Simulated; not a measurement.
# Phonon branches of GaAs

GaAs (space group F4̄3m, No. 216), with a = 5.746 Å. Frequencies computed with PBE from the forces in 3 × 3 × 3 supercells with displaced atoms, at the computed lattice constants. The density of states is smoothed a little.

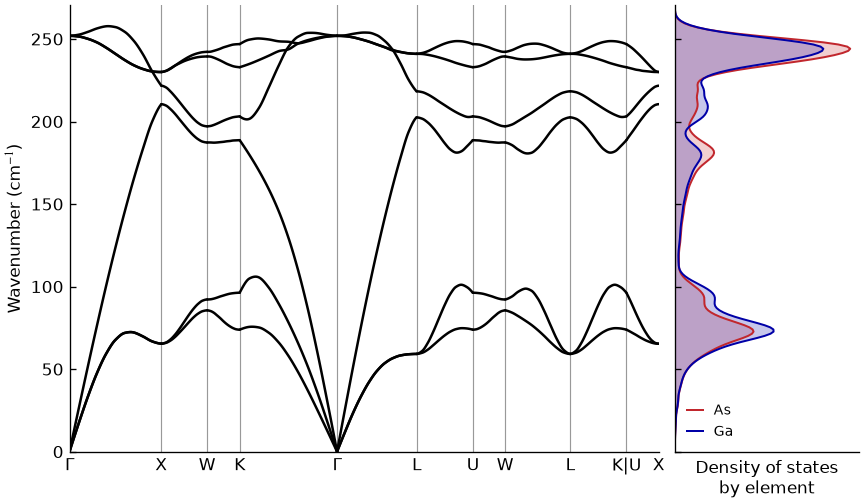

## Read from the plot

1. Which of the acoustic branches coincide along a line from Γ?
2. How many atoms does the primitive cell hold, judging by the number of branches?
3. What is the highest frequency on the path, in cm⁻¹ and in meV?
4. What do the slopes of the acoustic branches at Γ tell?

## Answers

1. Along Γ–X, for example, the two lowest branches coincide: they are the transverse acoustic pair, which reaches 65.4 cm⁻¹ at X.
2. Two: there are 6 branches, three for each atom.
3. 258 cm⁻¹, which is 32.0 meV.
4. The slopes of the acoustic branches next to Γ give speeds of sound towards X of 2.9 km/s for the two transverse waves and 4.5 km/s for the longitudinal one.

The long-range electric field of longitudinal optical modes is left out; with it some optical branches would rise near Γ.

Measured cost: 10 min on 1 × NVIDIA GB200 (shared by up to 2 runs) with 18 threads of Arm Neoverse V2, shared host (finite-displacement phonons, self-consistent phonons and interpolated qmesh, PBE, GaAs, 2 atoms in the unit cell, k-mesh 12×12×12, cutoff 420 eV, supercell 3×3×3).
